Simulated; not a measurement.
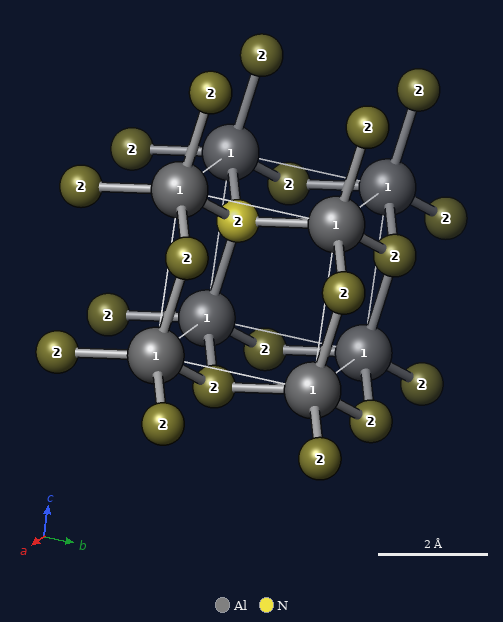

Fig. 1: The structure as given in the input (ball-and-stick view of the cell of the calculation, set on other vectors, seen slightly off an axis; neighbours outside the cell are drawn fainter; atoms are numbered from 1 in the order of the input). Near neighbours in the crystal (not all of them lie inside the picture): Al has 4 N at 1.80 to 2.04 Å; N has 4 Al at 1.80 to 2.04 Å.

# Geometry relaxation of AlN (part 1 of 2)

AlN (2 atoms in the cell), computed with DFT PBE, scalar-relativistic, plane waves, PAW, no spin polarisation.

The structure derives from a Materials Project entry. It belongs to a series of runs on one base structure; here: cell sheared at random, sigma 0.06, atoms nudged by 0.01 A; relaxed back. Figures and captions count atoms from 1; the log counts them from 0 in places.

### Input file
```yaml
crystal:
  lattice:
    - [0.1079926311, 2.2420678888, 2.1840838527]
    - [2.0842989918, 0.1190569458, 2.173019538]
    - [2.2699177645, 2.4166223467, -0.0665618268]
  atoms:
    - { symbol: Al, position: [-0.0015397778, 0.0040007118, -0.001620805] }
    - { symbol: "N", position: [0.7515397778, 0.7459992882, 0.751620805] }
basis:
  ecutwfc: 420
kpoints:
  mp_grid: { grid: [8, 8, 8] }
hamiltonian:
  xc: pbe
scf:
  occupations: { method: gaussian, width: 0.05 }
output:
  forces: true
  stress: true
  eigenvalues: true
relax:
  adjacent_minimum: "off"
  f_tol: 0.01
  max_steps: 80
  cell: { stress_tol: 0.1 }
```

Machine: 1 thread of Intel Xeon (Sapphire Rapids), 64 GiB of memory available, shared host.

Launch command:
```bash
dft run input.yaml --threads 1 --pin off --max-ram 2560MiB --backend cpu --events-out ev --progress --plain --runs-dir out
```

### Output
```
Engine: dft, x86_64-unknown-linux-gnu
Pseudopotentials: kind: paw
Pseudopotential: Al, paw, valence charge 3, recommended cutoff 420 eV (normal), Al.paw
Pseudopotential: N, paw, valence charge 5, recommended cutoff 420 eV (normal), N.paw
Functional definition: PBE
  parameter kappa = 0.804
  parameter beta = 0.06672455060314922
  exchange = pbe_x(kappa = kappa, mu = beta*pi^2/3)
  correlation = pbe_c(beta = beta)
Crystal: 2 atoms, lattice volume = 21.213 Å³
Basis set: ecut = 420 eV, 421 PW (Γ), exchange–correlation on 48×48×48 points (8 copies of the dense FFT grid, shifted against one another)
Bands: 8, of which v1, the nominal top of the filled ones, is band 4 counted from 1 (3 counted from 0)
Symmetry: 1 space group operations
Space group: P1 (ITA 1), of the structure as read, at distance tolerance 2.8e-5 Å
k-points: 260 of 512 (time reversal used)
Non-local potential: Al, projectors of the file, l = 0: 2, l = 1: 2, l = 2: 1
Non-local potential: N, projectors of the file, l = 0: 2, l = 1: 2, l = 2: 1
PAW form: soft (Blöchl's): semilocal exchange-correlation on the pseudo side does not see the compensation charge
PAW one-centre angular grid: Al, 110 points (default); XC on 64 Gauss nodes
PAW one-centre angular grid: N, 110 points (default); XC on 64 Gauss nodes
Initial density: superposition of atomic densities (neutral atoms: chi_scale 0, normalization atom), corrected by the library's trained network
Initial wavefunctions: pseudopotential atomic-orbital guess
Functional: x = pbe(κ = 0.804, μ = 0.2195149727645171), c = pbe(β = 0.06672455060314922)
SCF iter   1: F=—  HF=-923.895361 eV  |F-HF|=—  |Δ(HF+E_count)|=         —  Δρ=1.49e-3  dr2=3.20e-4  ethr=1.77e-3  ⟨swp⟩=4.7  Hψ=15150  notcnv=0
preconditioner: auto → none  [insulator: Δε(μ)=2.648 eV  Ē_g=15.150 eV  σ=0.050 eV  W_gap=1.00  n_scr=0 (ndim 8)  ℏωp=22.8 eV  f_vac=0.000  D(μ)=0.00/eV (n_scr^D=0)  ε∞_Penn≈3.3]
SCF iter   2: F=—  HF=-923.895424 eV  |F-HF|=—  |Δ(HF+E_count)|=   6.34e-5  Δρ=6.55e-4  dr2=5.86e-5  ethr=4.00e-6  ⟨swp⟩=2.2  Hψ=4785  notcnv=0
SCF iter   3: F=—  HF=-923.895495 eV  |F-HF|=—  |Δ(HF+E_count)|=   7.07e-5  Δρ=3.70e-4  dr2=2.47e-5  ethr=7.32e-7  ⟨swp⟩=2.1  Hψ=3075  notcnv=0
SCF iter   4: F=—  HF=-923.895489 eV  |F-HF|=—  |Δ(HF+E_count)|=   5.19e-6  Δρ=5.08e-5  dr2=2.04e-7  ethr=3.09e-7  ⟨swp⟩=2.5  Hψ=2946  notcnv=0
iter 5 did not close the SCF: its close was put off for the readings that it lacked (scf_convergence_deferred on its scf_iter line)
SCF iter   5: F=-923.895490 eV  HF=-923.895490 eV  |F-HF|=2.00e-8  |Δ(HF+E_count)|=   4.42e-7  Δρ=1.05e-5  dr2=1.02e-8  ethr=2.54e-9  ⟨swp⟩=2.7  Hψ=3244  notcnv=0
SCF iter   6: F=-923.895490 eV  HF=-923.895490 eV  |F-HF|=1.93e-10  |Δ(HF+E_count)|=   2.25e-8  Δρ=2.72e-6  dr2=7.62e-10  ethr=1.28e-10  ⟨swp⟩=1.6  Hψ=6445  notcnv=0
SCF 1 converged in 6 iterations: F = -923.895490 eV  dr2 = 7.62e-10
  greatest PAW one-centre occupation: 0.790 electrons in one spin orbital (limit 2), on the N atom at site 1 (counted from 0), in its partial waves of l = 0
relax step   1: F+E_penalty+E_count = -923.89548985 eV  Δ(F+E_penalty+E_count) = +0.000e0 eV  max|allowed force component| = 1.265e0 eV/Å  Δτ_max = 0.0000 Å  P = +5.393 GPa  Ω = 21.213 Å³  (6 SCF iters, dr2 threshold 1.00e-7 eV, accepted)
Crystal: 2 atoms, lattice volume = 21.316 Å³
Basis set: ecut = 420 eV, 415 PW (Γ), exchange–correlation on 48×48×48 points (8 copies of the dense FFT grid, shifted against one another)
Initial density: handed on by an earlier stage of this run
Initial wavefunctions: those handed on with the density
iter 1 solved again at ethr=1.92e-4 eV; its pass at ethr=3.10e-3 eV (dr2=1.53e-2 eV) is discarded
SCF iter   1: F=—  HF=-924.133808 eV  |F-HF|=—  |Δ(HF+E_count)|=         —  Δρ=1.02e-2  dr2=1.54e-2  ethr=1.92e-4  ⟨swp⟩=1.0  Hψ=19739  notcnv=0
preconditioner: auto → none  [insulator: Δε(μ)=3.104 eV  Ē_g=15.153 eV  σ=0.050 eV  W_gap=1.00  n_scr=0 (ndim 8)  ℏωp=22.7 eV  f_vac=0.000  D(μ)=0.00/eV (n_scr^D=0)  ε∞_Penn≈3.3]
SCF iter   2: F=—  HF=-924.128937 eV  |F-HF|=—  |Δ(HF+E_count)|=   4.87e-3  Δρ=4.24e-3  dr2=2.42e-3  ethr=1.92e-4  ⟨swp⟩=2.1  Hψ=3140  notcnv=0
SCF iter   3: F=—  HF=-924.128475 eV  |F-HF|=—  |Δ(HF+E_count)|=   4.62e-4  Δρ=1.51e-3  dr2=4.26e-4  ethr=3.02e-5  ⟨swp⟩=2.5  Hψ=3119  notcnv=0
SCF iter   4: F=—  HF=-924.128361 eV  |F-HF|=—  |Δ(HF+E_count)|=   1.14e-4  Δρ=3.08e-4  dr2=7.96e-6  ethr=5.33e-6  ⟨swp⟩=2.5  Hψ=2932  notcnv=0
SCF iter   5: F=—  HF=-924.128404 eV  |F-HF|=—  |Δ(HF+E_count)|=   4.30e-5  Δρ=5.52e-5  dr2=2.43e-7  ethr=9.95e-8  ⟨swp⟩=2.5  Hψ=3227  notcnv=0
SCF iter   6: F=-924.128405 eV  HF=-924.128405 eV  |F-HF|=2.33e-9  |Δ(HF+E_count)|=   3.10e-7  Δρ=4.18e-6  dr2=1.60e-9  ethr=2.50e-9  ⟨swp⟩=5.0  Hψ=10229  notcnv=0
SCF 2 converged in 6 iterations: F = -924.128405 eV  dr2 = 1.60e-9
  greatest PAW one-centre occupation: 0.788 electrons in one spin orbital (limit 2), on the N atom at site 1 (counted from 0), in its partial waves of l = 0
relax step   2: F+E_penalty+E_count = -924.12840473 eV  Δ(F+E_penalty+E_count) = -2.329e-1 eV  max|allowed force component| = 1.097e0 eV/Å  Δτ_max = 0.0235 Å  P = +1.665 GPa  Ω = 21.316 Å³  energy of the carried Pulay correction = -2.998e-4 eV  (6 SCF iters, dr2 threshold 2.00e-7 eV, accepted)
Crystal: 2 atoms, lattice volume = 21.195 Å³
Basis set: ecut = 420 eV, 411 PW (Γ), exchange–correlation on 48×48×48 points (8 copies of the dense FFT grid, shifted against one another)
iter 1 solved again at ethr=1.10e-4 eV; its pass at ethr=3.10e-3 eV (dr2=8.81e-3 eV) is discarded
SCF iter   1: F=—  HF=-924.193553 eV  |F-HF|=—  |Δ(HF+E_count)|=         —  Δρ=7.31e-3  dr2=8.87e-3  ethr=1.10e-4  ⟨swp⟩=1.0  Hψ=19606  notcnv=0
preconditioner: auto → none  [insulator: Δε(μ)=3.186 eV  Ē_g=15.235 eV  σ=0.050 eV  W_gap=1.00  n_scr=0 (ndim 8)  ℏωp=22.8 eV  f_vac=0.000  D(μ)=0.00/eV (n_scr^D=0)  ε∞_Penn≈3.2]
SCF iter   2: F=—  HF=-924.190275 eV  |F-HF|=—  |Δ(HF+E_count)|=   3.28e-3  Δρ=2.68e-3  dr2=1.01e-3  ethr=1.10e-4  ⟨swp⟩=2.3  Hψ=2940  notcnv=0
SCF iter   3: F=—  HF=-924.189983 eV  |F-HF|=—  |Δ(HF+E_count)|=   2.92e-4  Δρ=5.12e-4  dr2=3.95e-5  ethr=1.27e-5  ⟨swp⟩=2.0  Hψ=3115  notcnv=0
SCF iter   4: F=—  HF=-924.190028 eV  |F-HF|=—  |Δ(HF+E_count)|=   4.48e-5  Δρ=2.64e-4  dr2=1.18e-5  ethr=4.94e-7  ⟨swp⟩=2.0  Hψ=3025  notcnv=0
SCF iter   5: F=—  HF=-924.190025 eV  |F-HF|=—  |Δ(HF+E_count)|=   2.35e-6  Δρ=5.32e-5  dr2=2.93e-7  ethr=1.48e-7  ⟨swp⟩=2.3  Hψ=3119  notcnv=0
SCF iter   6: F=-924.190026 eV  HF=-924.190026 eV  |F-HF|=2.02e-9  |Δ(HF+E_count)|=   1.69e-7  Δρ=5.25e-6  dr2=2.77e-9  ethr=2.50e-9  ⟨swp⟩=5.0  Hψ=10399  notcnv=0
SCF 3 converged in 6 iterations: F = -924.190026 eV  dr2 = 2.77e-9
  greatest PAW one-centre occupation: 0.787 electrons in one spin orbital (limit 2), on the N atom at site 1 (counted from 0), in its partial waves of l = 0
relax step   3: F+E_penalty+E_count = -924.19002550 eV  Δ(F+E_penalty+E_count) = -6.162e-2 eV  max|allowed force component| = 6.005e-1 eV/Å  Δτ_max = 0.0072 Å  P = +1.222 GPa  Ω = 21.195 Å³  energy of the carried Pulay correction = +5.185e-5 eV  (6 SCF iters, dr2 threshold 2.00e-7 eV, accepted)
Crystal: 2 atoms, lattice volume = 21.395 Å³
iter 1 solved again at ethr=6.90e-5 eV; its pass at ethr=3.10e-3 eV (dr2=5.52e-3 eV) is discarded
SCF iter   1: F=—  HF=-924.206132 eV  |F-HF|=—  |Δ(HF+E_count)|=         —  Δρ=4.88e-3  dr2=5.49e-3  ethr=6.90e-5  ⟨swp⟩=1.0  Hψ=18580  notcnv=0
preconditioner: auto → none  [insulator: Δε(μ)=3.246 eV  Ē_g=15.134 eV  σ=0.050 eV  W_gap=1.00  n_scr=0 (ndim 8)  ℏωp=22.7 eV  f_vac=0.000  D(μ)=0.00/eV (n_scr^D=0)  ε∞_Penn≈3.3]
SCF iter   2: F=—  HF=-924.204237 eV  |F-HF|=—  |Δ(HF+E_count)|=   1.90e-3  Δρ=1.70e-3  dr2=5.02e-4  ethr=6.86e-5  ⟨swp⟩=2.7  Hψ=3288  notcnv=0
SCF iter   3: F=—  HF=-924.204148 eV  |F-HF|=—  |Δ(HF+E_count)|=   8.87e-5  Δρ=7.96e-4  dr2=1.17e-4  ethr=6.28e-6  ⟨swp⟩=2.6  Hψ=3030  notcnv=0
SCF iter   4: F=—  HF=-924.204180 eV  |F-HF|=—  |Δ(HF+E_count)|=   3.15e-5  Δρ=2.41e-4  dr2=5.39e-6  ethr=1.46e-6  ⟨swp⟩=2.5  Hψ=3044  notcnv=0
SCF iter   5: F=-924.204181 eV  HF=-924.204181 eV  |F-HF|=2.75e-8  |Δ(HF+E_count)|=   1.25e-6  Δρ=1.69e-5  dr2=2.65e-8  ethr=2.50e-9  ⟨swp⟩=2.5  Hψ=7574  notcnv=0
SCF 4 converged in 5 iterations: F = -924.204181 eV  dr2 = 2.65e-8
relax step   4: F+E_penalty+E_count = -924.20418126 eV  Δ(F+E_penalty+E_count) = -1.416e-2 eV  max|allowed force component| = 3.931e-3 eV/Å  Δτ_max = 0.0241 Å  P = -0.869 GPa  Ω = 21.395 Å³  energy of the carried Pulay correction = -5.279e-4 eV  (5 SCF iters, dr2 threshold 2.00e-7 eV, accepted)
Crystal: 2 atoms, lattice volume = 21.297 Å³
iter 1 solved again at ethr=3.30e-6 eV; its pass at ethr=3.10e-3 eV (dr2=2.64e-4 eV) is discarded
SCF iter   1: F=—  HF=-924.204751 eV  |F-HF|=—  |Δ(HF+E_count)|=         —  Δρ=1.05e-3  dr2=2.69e-4  ethr=3.30e-6  ⟨swp⟩=1.0  Hψ=16343  notcnv=0
preconditioner: auto → none  [insulator: Δε(μ)=3.297 eV  Ē_g=15.199 eV  σ=0.050 eV  W_gap=1.00  n_scr=0 (ndim 8)  ℏωp=22.8 eV  f_vac=0.000  D(μ)=0.00/eV (n_scr^D=0)  ε∞_Penn≈3.2]
SCF iter   2: F=—  HF=-924.204684 eV  |F-HF|=—  |Δ(HF+E_count)|=   6.72e-5  Δρ=4.94e-4  dr2=3.67e-5  ethr=3.30e-6  ⟨swp⟩=2.2  Hψ=3002  notcnv=0
SCF iter   3: F=—  HF=-924.204724 eV  |F-HF|=—  |Δ(HF+E_count)|=   4.07e-5  Δρ=1.01e-4  dr2=1.55e-6  ethr=4.59e-7  ⟨swp⟩=2.7  Hψ=3057  notcnv=0
SCF iter   4: F=-924.204724 eV  HF=-924.204724 eV  |F-HF|=5.58e-9  |Δ(HF+E_count)|=   3.40e-7  Δρ=7.95e-6  dr2=6.39e-9  ethr=2.50e-9  ⟨swp⟩=5.0  Hψ=10673  notcnv=0
SCF 5 converged in 4 iterations: F = -924.204724 eV  dr2 = 6.39e-9
relax step   5: F+E_penalty+E_count = -924.20472399 eV  Δ(F+E_penalty+E_count) = -5.427e-4 eV  max|allowed force component| = 4.397e-4 eV/Å  Δτ_max = 0.0003 Å  P = +0.050 GPa  Ω = 21.297 Å³  energy of the carried Pulay correction = -2.435e-4 eV  (4 SCF iters, dr2 threshold 2.00e-7 eV, accepted)
Initial wavefunctions: pseudopotential atomic-orbital guess (no wavefunctions were taken with the density)
iter 1 solved again at ethr=2.66e-7 eV; its pass at ethr=3.10e-3 eV (dr2=2.13e-5 eV) is discarded
SCF iter   1: F=—  HF=-924.210549 eV  |F-HF|=—  |Δ(HF+E_count)|=         —  Δρ=6.86e-4  dr2=1.15e-5  ethr=2.66e-7  ⟨swp⟩=2.0  Hψ=20433  notcnv=0
preconditioner: auto → none  [insulator: Δε(μ)=3.284 eV  Ē_g=15.192 eV  σ=0.050 eV  W_gap=1.00  n_scr=0 (ndim 8)  ℏωp=22.8 eV  f_vac=0.000  D(μ)=0.00/eV (n_scr^D=0)  ε∞_Penn≈3.2]
SCF iter   2: F=—  HF=-924.210645 eV  |F-HF|=—  |Δ(HF+E_count)|=   9.60e-5  Δρ=3.43e-4  dr2=2.93e-6  ethr=1.44e-7  ⟨swp⟩=2.8  Hψ=3149  notcnv=0
SCF iter   3: F=—  HF=-924.210660 eV  |F-HF|=—  |Δ(HF+E_count)|=   1.58e-5  Δρ=1.07e-4  dr2=1.18e-6  ethr=3.66e-8  ⟨swp⟩=2.0  Hψ=3117  notcnv=0
SCF iter   4: F=—  HF=-924.210661 eV  |F-HF|=—  |Δ(HF+E_count)|=   5.43e-7  Δρ=1.06e-5  dr2=5.82e-9  ethr=1.47e-8  ⟨swp⟩=2.7  Hψ=3067  notcnv=0
SCF iter   5: F=-924.210661 eV  HF=-924.210661 eV  |F-HF|=4.71e-11  |Δ(HF+E_count)|=   1.44e-8  Δρ=6.53e-7  dr2=2.78e-11  ethr=1.00e-12  ⟨swp⟩=3.1  Hψ=8104  notcnv=0
SCF 6 converged in 5 iterations: F = -924.210661 eV  dr2 = 2.78e-11
relax step   6: F+E_penalty+E_count = -924.21066104 eV  Δ(F+E_penalty+E_count) = -5.937e-3 eV  max|allowed force component| = 2.011e-3 eV/Å  Δτ_max = 0.0000 Å  P = +0.415 GPa  Ω = 21.297 Å³  stress off target by 1.12e0 GPa  SCF on the basis re-selected at this cell (its energy is not comparable with the rows above)  (5 SCF iters)
basis re-selected at this cell: Δ(F+E_penalty+E_count) = -5.937e-3 eV, ΔP = +0.365 GPa vs the last step (what re-selecting the basis moved, of the pressure what is left beyond the Pulay correction that the steps carried, after the strain that the cell walked since its last selection, with what the two solves' SCF thresholds leave and, on support functions, any second-order correction that the steps lacked; it is no measure of the basis error at this ecutwfc). This SCF's stress stands 1.12e0 GPa from its target on what of the cell is left free (relax.cell.stress_tol is 1.00e-1 GPa) and its largest allowed force component is 2.01e-3 eV/Å (relax.f_tol is 1.00e-2 eV/Å): not within both, so this SCF does not close the relaxation
Crystal: 2 atoms, lattice volume = 21.341 Å³
iter 1 solved again at ethr=8.80e-7 eV; its pass at ethr=3.10e-3 eV (dr2=7.04e-5 eV) is discarded
```

The PBE cell relaxation behind this (2 atoms in its input) needed 30 s of wall time on one thread of Intel Xeon Platinum 8488C (Sapphire Rapids). The machine was shared, so the time is rough. The program was a development build.
